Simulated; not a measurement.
# Charge state −1 of Al_C-Si_C in C (Fd-3m)

Wanted: the geometry of Al_C-Si_C at charge −1 in C (Fd-3m), and the states that it brings. We take a cell of 128 host atoms with 2 C taken out and 1 Al and 1 Si put in.

Calculated with an electronic-structure code; plane-wave PAW DFT, PBEsol; relaxation and single points of a defect supercell at fixed charge in a uniform background.

## Step 1: The starting structure

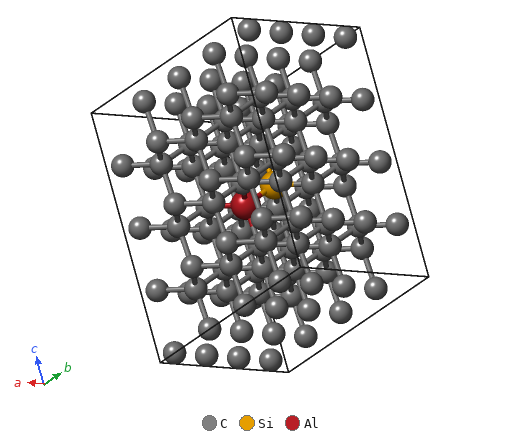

The cell as given, slightly off an axis (carbon grey, silicon orange, aluminium red). Bonds to atoms that aren't drawn are left out.

The cell holds 128 atoms: 126 C, 1 Si and 1 Al. Cell: a = 10.052 Å, b = 10.052 Å, c = 10.052 Å, α = 60.0°, β = 60.0°, γ = 60.0°. It derives from C (space group Fd-3m). Nearest the centre at fractional (0.406, 0.531, 0.531): Si54 at 0.77 Å, Al85 at 0.77 Å, C55 at 1.94 Å, C53 at 1.94 Å, C84 at 1.94 Å, C86 at 1.94 Å, C78 at 1.94 Å, C61 at 1.94 Å. The cell carries charge −1.

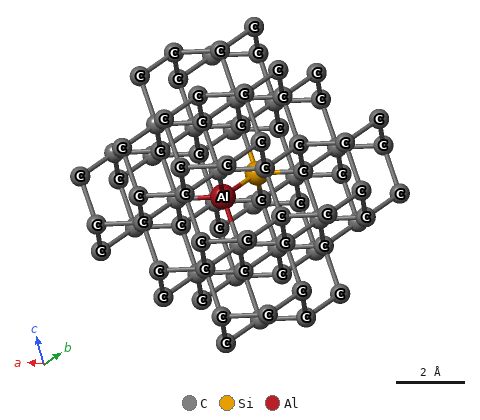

The atoms within 5 Å of the centre.

The host's dielectric constants go in as inputs: 5.87 for the electrons alone, 5.87 with the ions, from a response run on this crystal (DFPT, PBEsol) at that run's own cell.

The cell's shortest repeat is 10.1 Å.

## Step 2: Geometry, PBEsol

Each atom starts 0.05 Å or so off its site in a random direction: a symmetric start keeps its symmetry, and would miss off-centre moves and Jahn–Teller distortions. Forces are taken at one point at (¼, ¼, ¼). The cell holds 1 electron more than the neutral one, with a uniform background that keeps it neutral on the whole.

Contents of qm1.relax/input.yaml:

```yaml
crystal:
  lattice:
    - [0.0, 7.10752372, 7.10752372]
    - [7.10752372, 0.0, 7.10752372]
    - [7.10752372, 7.10752372, 0.0]
  atoms:
    - { symbol: C, position: [0.0, 0.0, 0.0] }
    - { symbol: C, position: [0.0625, 0.0625, 0.0625] }
[... 19 atom lines left out ...]
    - { symbol: C, position: [0.0625, 0.5625, 0.5625] }
    - { symbol: C, position: [0.0, 0.5, 0.75] }
    - { symbol: C, position: [0.0625, 0.5625, 0.8125] }
[... 4 atom lines left out ...]
    - { symbol: C, position: [0.0, 0.75, 0.5] }
    - { symbol: C, position: [0.0625, 0.8125, 0.5625] }
    - { symbol: C, position: [0.0, 0.75, 0.75] }
[... 3 atom lines left out ...]
    - { symbol: C, position: [0.25, 0.0, 0.25] }
[... 1 atom line left out ...]
    - { symbol: C, position: [0.25, 0.0, 0.5] }
[... 3 atom lines left out ...]
    - { symbol: C, position: [0.25, 0.25, 0.0] }
[... 4 atom lines left out ...]
    - { symbol: C, position: [0.3125, 0.3125, 0.5625] }
    - { symbol: C, position: [0.25, 0.25, 0.75] }
    - { symbol: C, position: [0.3125, 0.3125, 0.8125] }
    - { symbol: C, position: [0.25, 0.5, 0.0] }
[... 2 atom lines left out ...]
    - { symbol: C, position: [0.3125, 0.5625, 0.3125] }
    - { symbol: C, position: [0.25, 0.5, 0.5] }
    - { symbol: Si, position: [0.3125, 0.5625, 0.5625] }
    - { symbol: C, position: [0.25, 0.5, 0.75] }
    - { symbol: C, position: [0.3125, 0.5625, 0.8125] }
[... 2 atom lines left out ...]
    - { symbol: C, position: [0.25, 0.75, 0.25] }
    - { symbol: C, position: [0.3125, 0.8125, 0.3125] }
    - { symbol: C, position: [0.25, 0.75, 0.5] }
    - { symbol: C, position: [0.3125, 0.8125, 0.5625] }
    - { symbol: C, position: [0.25, 0.75, 0.75] }
[... 8 atom lines left out ...]
    - { symbol: C, position: [0.5625, 0.0625, 0.8125] }
[... 3 atom lines left out ...]
    - { symbol: C, position: [0.5625, 0.3125, 0.3125] }
    - { symbol: C, position: [0.5, 0.25, 0.5] }
    - { symbol: C, position: [0.5625, 0.3125, 0.5625] }
    - { symbol: C, position: [0.5, 0.25, 0.75] }
    - { symbol: C, position: [0.5625, 0.3125, 0.8125] }
[... 2 atom lines left out ...]
    - { symbol: C, position: [0.5, 0.5, 0.25] }
    - { symbol: C, position: [0.5625, 0.5625, 0.3125] }
    - { symbol: Al, position: [0.5, 0.5, 0.5] }
    - { symbol: C, position: [0.5625, 0.5625, 0.5625] }
    - { symbol: C, position: [0.5, 0.5, 0.75] }
    - { symbol: C, position: [0.5625, 0.5625, 0.8125] }
[... 2 atom lines left out ...]
    - { symbol: C, position: [0.5, 0.75, 0.25] }
    - { symbol: C, position: [0.5625, 0.8125, 0.3125] }
    - { symbol: C, position: [0.5, 0.75, 0.5] }
    - { symbol: C, position: [0.5625, 0.8125, 0.5625] }
[... 13 atom lines left out ...]
    - { symbol: C, position: [0.8125, 0.3125, 0.3125] }
    - { symbol: C, position: [0.75, 0.25, 0.5] }
    - { symbol: C, position: [0.8125, 0.3125, 0.5625] }
[... 4 atom lines left out ...]
    - { symbol: C, position: [0.75, 0.5, 0.25] }
    - { symbol: C, position: [0.8125, 0.5625, 0.3125] }
    - { symbol: C, position: [0.75, 0.5, 0.5] }
[... 10 atom lines left out ...]
    - { symbol: C, position: [0.8125, 0.8125, 0.8125] }
  host:
    repeats: [4, 4, 4]
    atoms:
      - { symbol: C, position: [0.0, 0.0, 0.0] }
      - { symbol: C, position: [0.25, 0.25, 0.25] }
total_charge: -1
basis:
  ecutwfc: 420
  xc_grid: 2
hamiltonian:
  xc: pbesol
  pseudopotentials: { kind: paw, paw: { folder: soft_1 }, xc_functional: pbe }
kpoints:
  mp_grid: { grid: [1, 1, 1], shift: [0.25, 0.25, 0.25] }
scf:
  occupations: { method: fixed }
  max_iter: 60
output:
  forces: true
  charged_corrections:
    epsilon: 5.87
    static_epsilon: 5.87
    defect_position: [0.40625, 0.53125, 0.53125]
relax:
  f_tol: 0.02
  max_steps: 80
  random_displacement: { amplitude: 0.05, seed: 2720 }
checkpoint:
  write: "../qm1.relax.run"
  compress: false
  write_wavefunctions: true
  write_every: 100000
```

The run is started by

```sh
$ dft run input.yaml --threads 4 --pin off --max-ram 7536MiB --backend cpu --events-out ev --progress --plain --runs-dir out
```

Numbers of over 12 decimals in the logs are rounded to 6 here.

The log of the run:

```text
[... repeated set-up lines and file paths are left out, and long positions are rounded to six places ...]
Engine: dft, aarch64-unknown-linux-gnu
Pseudopotentials: kind: paw
Pseudopotential: C, paw, valence charge 4, recommended cutoff 420 eV (normal), soft_1/C.paw
Pseudopotential: Si, paw, valence charge 4, recommended cutoff 420 eV (normal), soft_1/Si.paw
Pseudopotential: Al, paw, valence charge 3, recommended cutoff 420 eV (normal), soft_1/Al.paw
Functional definition: PBEsol
  exchange = pbesol_x
  correlation = pbesol_c
Crystal: 128 atoms, lattice volume = 718.100 Å³
Basis set: ecut = 420 eV, 14163 PW (Γ), exchange–correlation on 144×144×144 points (8 copies of the dense FFT grid, shifted against one another)
Bands: 384, of which v1, the nominal top of the filled ones, is band 256 counted from 1 (255 counted from 0)
Symmetry: 1 space group operations
k-points: 1
Non-local potential: C, projectors of the file, l = 0: 2, l = 1: 2, l = 2: 1
Non-local potential: Si, projectors of the file, l = 0: 2, l = 1: 2, l = 2: 1
Non-local potential: Al, projectors of the file, l = 0: 2, l = 1: 2, l = 2: 1
PAW form: soft (Blöchl's): semilocal exchange-correlation on the pseudo side does not see the compensation charge
PAW frozen core: C, regenerated for the run's functional, and the local potential with it (the file was generated under x = pbe(κ = 0.804, μ = 0.219515), c = pbe(β = 0.066725))
PAW frozen core: Si, regenerated for the run's functional, and the local potential with it (the file was generated under x = pbe(κ = 0.804, μ = 0.219515), c = pbe(β = 0.066725))
PAW frozen core: Al, regenerated for the run's functional, and the local potential with it (the file was generated under x = pbe(κ = 0.804, μ = 0.219515), c = pbe(β = 0.066725))
PAW one-centre angular grid: C, 110 points (default); XC on 64 Gauss nodes
PAW one-centre angular grid: Si, 110 points (default); XC on 64 Gauss nodes
PAW one-centre angular grid: Al, 110 points (default); XC on 64 Gauss nodes
Initial density: superposition of atomic densities (chi_scale 0.1, normalization cell, long waves kept (reshape's long-wave potential 0.29 eV rms))
Initial wavefunctions: pseudopotential atomic-orbital guess
Functional: x = pbesol(κ = 0.804, μ = 0.123457), c = pbesol(β = 0.046)
SCF iter   1: F=—  HF=-32222.561947 eV  |F-HF|=—  |Δ(HF+E_count)|=         —  Δρ=1.49e-1  dr2=1.45e2  ethr=3.10e-3  ⟨swp⟩=6.0  Hψ=1303  notcnv=0  defer=126
preconditioner: auto → Resta (q_TF=auto, 2.579 Å⁻¹)  ε∞=4.4  [insulator: Δε(μ)=2.236 eV  Ē_g=17.128 eV  n_scr=180 (ndim 8)  ℏωp=31.4 eV  f_vac=0.000  ε∞_Penn≈4.4]
SCF iter   2: F=—  HF=-32183.876922 eV  |F-HF|=—  |Δ(HF+E_count)|=    3.87e1  Δρ=7.84e-2  dr2=3.58e1  ethr=3.10e-3  ⟨swp⟩=4.0  Hψ=660  notcnv=0  defer=125
SCF iter   3: F=—  HF=-32170.643331 eV  |F-HF|=—  |Δ(HF+E_count)|=    1.32e1  Δρ=1.06e-2  dr2=6.23e-1  ethr=3.10e-3  ⟨swp⟩=3.0  Hψ=663  notcnv=0  defer=123
SCF iter   4: F=—  HF=-32170.617493 eV  |F-HF|=—  |Δ(HF+E_count)|=   2.58e-2  Δρ=3.12e-3  dr2=3.66e-2  ethr=1.22e-4  ⟨swp⟩=4.0  Hψ=651  notcnv=0  defer=126
SCF iter   5: F=—  HF=-32170.637868 eV  |F-HF|=—  |Δ(HF+E_count)|=   2.04e-2  Δρ=6.87e-4  dr2=2.28e-3  ethr=7.15e-6  ⟨swp⟩=3.0  Hψ=457  notcnv=0  defer=126
SCF iter   6: F=—  HF=-32170.638165 eV  |F-HF|=—  |Δ(HF+E_count)|=   2.97e-4  Δρ=1.48e-4  dr2=9.98e-5  ethr=4.46e-7  ⟨swp⟩=2.0  Hψ=520  notcnv=0  defer=126
SCF iter   7: F=-32170.638194 eV  HF=-32170.638193 eV  |F-HF|=9.79e-7  |Δ(HF+E_count)|=   2.78e-5  Δρ=3.46e-5  dr2=4.27e-6  ethr=1.95e-9  ⟨swp⟩=5.0  Hψ=1030  notcnv=0
SCF 1 converged in 7 iterations: F = -32170.638194 eV  dr2 = 4.27e-6
  greatest PAW one-centre occupation: 0.849 electrons in one spin orbital (limit 2), on the Si atom at site 53 (counted from 0), in its partial waves of l = 0
relax step   1: F+E_penalty+E_count = -32170.63819387 eV  Δ(F+E_penalty+E_count) = +0.000e0 eV  max|allowed force component| = 1.669e1 eV/Å  Δτ_max = 0.0000 Å  (7 SCF iters, dr2 threshold 1.00e-5 eV, accepted)
[... the SCF cycles and remarks between the steps are left out from here to the last step ...]
relax step   2: F+E_penalty+E_count = -32187.56978250 eV  Δ(F+E_penalty+E_count) = -1.693e1 eV  max|allowed force component| = 5.361e0 eV/Å  Δτ_max = 0.1639 Å  (5 SCF iters, dr2 threshold 1.00e-4 eV, accepted)
relax step   3: F+E_penalty+E_count = -32191.51461749 eV  Δ(F+E_penalty+E_count) = -3.945e0 eV  max|allowed force component| = 2.049e0 eV/Å  Δτ_max = 0.1946 Å  (5 SCF iters, dr2 threshold 1.00e-4 eV, accepted)
relax step   4: F+E_penalty+E_count = -32191.74047202 eV  Δ(F+E_penalty+E_count) = -2.259e-1 eV  max|allowed force component| = 4.148e-1 eV/Å  Δτ_max = 0.1164 Å  (5 SCF iters, dr2 threshold 1.00e-4 eV, accepted)
relax step   5: F+E_penalty+E_count = -32191.75947747 eV  Δ(F+E_penalty+E_count) = -1.901e-2 eV  max|allowed force component| = 1.322e-1 eV/Å  Δτ_max = 0.0463 Å  (4 SCF iters, dr2 threshold 1.08e-5 eV, accepted)
relax step   6: F+E_penalty+E_count = -32191.76125691 eV  Δ(F+E_penalty+E_count) = -1.779e-3 eV  max|allowed force component| = 7.240e-2 eV/Å  Δτ_max = 0.0166 Å  (4 SCF iters, dr2 threshold 1.09e-6 eV, accepted)
relax step   7: F+E_penalty+E_count = -32191.76263436 eV  Δ(F+E_penalty+E_count) = -1.377e-3 eV  max|allowed force component| = 6.749e-3 eV/Å  Δτ_max = 0.0056 Å  (4 SCF iters, dr2 threshold 5.33e-7 eV, accepted)
iter 1 solved again at ethr=1.64e-11 eV; its pass at ethr=3.10e-3 eV (dr2=8.38e-8 eV) is discarded
SCF iter   1: F=—  HF=-32191.762638 eV  |F-HF|=—  |Δ(HF+E_count)|=         —  Δρ=4.10e-6  dr2=8.37e-8  ethr=1.64e-11  ⟨swp⟩=1.0  Hψ=859  notcnv=0  defer=125
SCF iter   2: F=-32191.762634 eV  HF=-32191.762634 eV  |F-HF|=5.41e-9  |Δ(HF+E_count)|=   3.35e-6  Δρ=2.20e-6  dr2=2.26e-8  ethr=1.64e-11  ⟨swp⟩=4.0  Hψ=872  notcnv=0
SCF 8 converged in 2 iterations: F = -32191.762634 eV  dr2 = 2.26e-8
relax step   8: F+E_penalty+E_count = -32191.76263437 eV  Δ(F+E_penalty+E_count) = -1.587e-8 eV  max|allowed force component| = 6.718e-3 eV/Å  Δτ_max = 0.0000 Å  (2 SCF iters, accepted)
NSCF: frozen V_eff on 1 k-points
the band table was solved once a step of the walk had ended and its energy, with any forces and stress, was formed, with the checks that follow a solve (1749 applications of the Hamiltonian). They found nothing against the state; [...]
SCF converged after 2 iterations
Free energy (F): -32191.762634 eV
Harris-Foulkes:  -32191.762634 eV  (|F-HF|=5.41e-9)
Internal energy: -32191.762634 eV  (E = F + TS)
E sigma→0 (E₀):  -32191.762634 eV
Fermi energy:    16.096189 eV
--- Per-component energies (eV) ---
  E_band       = 2399.508345
  E_kinetic    = 11537.237295
  E_local      = -7115.682364  (includes V_loc(G=0)·N_el)
  E_nonlocal   = 2948.673026
  E_hartree    = 1784.157162
  E_xc         = -6112.257721
  E_vxc        = -7535.808851  (∫ρ·V_xc dr)
  E_paw        = -13073.439809  (= ΣΔE_a)
  E_vpaw       = -1003.227395  (= ΣTr[D̂ρ^β])
  E_aug_tail   = 0.002623  (compensation charges beyond the density's cutoff)
  E_ewald      = -22163.162209
  E_core_change = 2.709361  (= ΣΔE_core)
  E_smearing   = -0.000000  (= −TS)
  E_closure    = 0.000000  (closes the sum)
  E_deformation_potential = -22.164412  (in the stress; not in F)
  Σ components = -32191.762634   (vs F -32191.762634, Δ=0.00e0)
--- Forces (eV/Å), atoms counted from 1 ---
  atom   1  C     -0.00028131     0.00051016     0.00084405
  atom   2  C      0.00024790     0.00003504    -0.00109902
  [... 50 atoms left out ...]
  atom  53  C      0.00133137    -0.00117657    -0.00228396
  atom  54  Si     0.00115727     0.00470219     0.00269912
  atom  55  C     -0.00090485    -0.00507782    -0.00012567
  [... 5 atoms left out ...]
  atom  61  C     -0.00195589     0.00054698    -0.00113425
  [... 16 atoms left out ...]
  atom  78  C      0.00199764     0.00500135     0.00514268
  [... 5 atoms left out ...]
  atom  84  C     -0.00095121     0.00288459     0.00361758
  atom  85  Al    -0.00647641    -0.00477001    -0.00323488
  atom  86  C      0.00027102     0.00368771    -0.00115514
  atom  87  C      0.00278089    -0.00048168    -0.00023932
  [... 5 atoms left out ...]
  atom  93  C      0.00263420    -0.00241513     0.00075800
  [... 35 atoms left out ...]
  max |Σ_I F_I| component: 6.24e-5 eV/Å
--- Charged-cell corrections in eV (Makov–Payne, q = -1.000 e, ε = 5.870) ---
  F (periodic)     = -32191.762634  (uncorrected; the corrections below are reported, never added to it)
  E_corr1          = +0.395605  (monopole, q²α_M/2εL)
  F Makov-Payne    = -32191.367029  (F + E_corr1; no measured alignment; for a localised charge, not one spread in a band: unchecked)
  no potential alignment in this run, which stands beside a crystal: run the host's input off dft write-host-input, and read the two finished runs by dft place-levels (neither reads a slab, a wire or a sheet, whose cell leaves a vacuum)
--- Band table (eV) ---
  k-point 0: bands = ["-7.9724", "-7.1120", "-6.5831", "-6.5514", [... 376 left out ...] "24.5449", "24.5736", "24.6017", "24.6235"]
--- Relaxed structure (8 steps of the walk, 8 accepted, 0 SCFs on fresh bases) ---
  F+E_penalty+E_count = -32191.76263437 eV   max|allowed force component| = 6.718e-3 eV/Å
  atoms:
    - { symbol: C, position: [-0.000529, 0.000280, -0.000293] }
    - { symbol: C, position: [0.062037, 0.062785, 0.062205] }
    [... 50 atoms left out ...]
    - { symbol: C, position: [0.240108, 0.492790, 0.492213] }
    - { symbol: Si, position: [0.304018, 0.565649, 0.565079] }
    - { symbol: C, position: [0.239897, 0.492783, 0.774364] }
    [... 5 atoms left out ...]
    - { symbol: C, position: [0.239894, 0.774929, 0.492216] }
    [... 16 atoms left out ...]
    - { symbol: C, position: [0.572625, 0.276712, 0.575125] }
    [... 5 atoms left out ...]
    - { symbol: C, position: [0.572626, 0.575693, 0.276168] }
    - { symbol: Al, position: [0.548890, 0.483389, 0.482850] }
    - { symbol: C, position: [0.572139, 0.575357, 0.574765] }
    - { symbol: C, position: [0.500577, 0.501517, 0.753800] }
    [... 5 atoms left out ...]
    - { symbol: C, position: [0.500574, 0.754376, 0.500944] }
    [... 35 atoms left out ...]
```

Elapsed: 97 s, on 4 threads of Arm Neoverse V2, shared host; peak memory 1.9 GiB.

Step by step:

```csv
step,energy less that of the first step (eV),largest force component (eV/Å)
1,0.0000,16.6854
2,-16.9316,5.3610
3,-20.8764,2.0486
4,-21.1023,0.4148
5,-21.1213,0.1322
6,-21.1231,0.0724
7,-21.1244,0.0067
8,-21.1244,0.0067
```

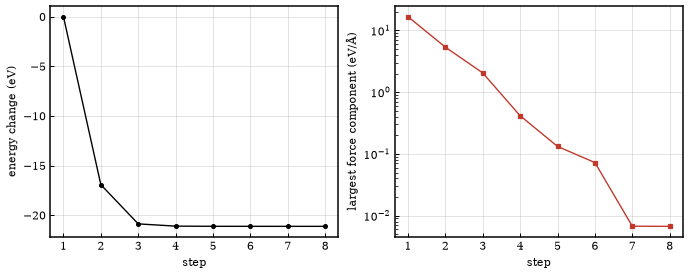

Energy and largest force along the relaxation.

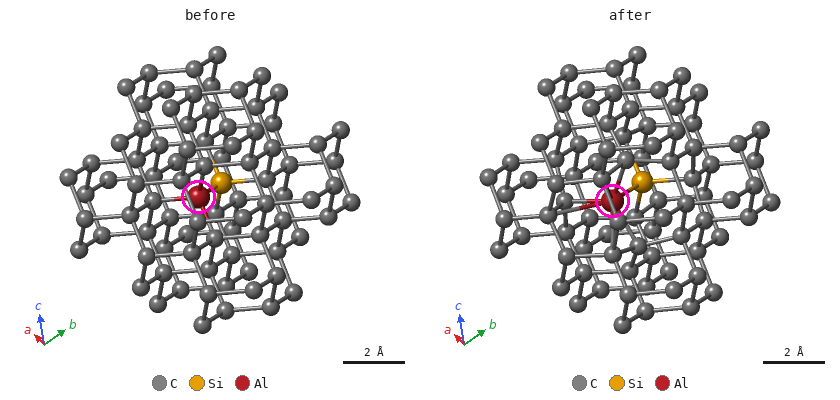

Before and after: the atoms that start within 5 Å of the centre. Al85, which moves most, is ringed if it is among them.

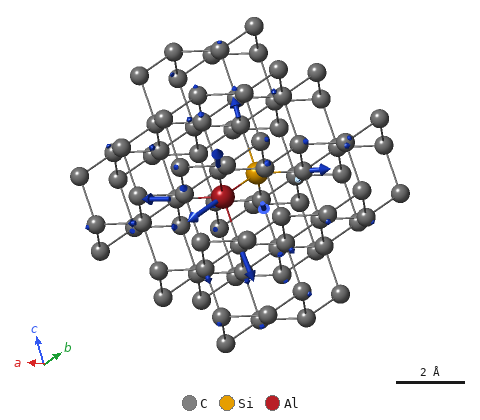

Displacements in the relaxation from the typed sites near the centre, exaggerated, the mean shift taken out; the longest in the cell stands for 0.40 Å.

The atoms that moved most (Å, from the sites as typed, ahead of the random displacement, the mean shift of all atoms taken out):

```csv
atom,dx,dy,dz,length
Al85,-0.238,0.229,0.229,0.402
C78,-0.163,0.165,-0.183,0.295
C84,-0.163,-0.183,0.165,0.295
C86,0.180,0.159,0.159,0.288
C55,0.124,0.105,-0.124,0.204
C61,0.124,-0.124,0.105,0.204
C53,-0.105,-0.122,-0.122,0.202
C109,-0.046,0.045,-0.043,0.077
```

The largest force component ends at 0.0067 eV/Å, within the tolerance of 0.02 eV/Å. The energy fell by 21.12 eV, counted from the randomly displaced start.

The atoms nearest to the centre after the run:

```csv
atom,distance (Å)
Si54,0.839
Al85,1.171
C55,2.129
C53,2.132
C61,2.133
C86,2.198
C78,2.206
C84,2.210
```

(Continued in part 2 of 2.)

[Logs are printed without paths, hosts, clocks, repeated set-up lines and the standing remarks that a program may print on its own settings, such as how far it seeks lower states.]

[Hosts, paths, dates, database ids (printed as entryN), source tags and the programs' standing remarks are cut or masked in the printed files.]

[A defect's name tells the site on which it was built; relaxed atoms can leave that site.]

[For some hosts the program warned that the k-mesh of the response run may be too coarse for force constants and the static dielectric constant; such warnings are not shown here.]
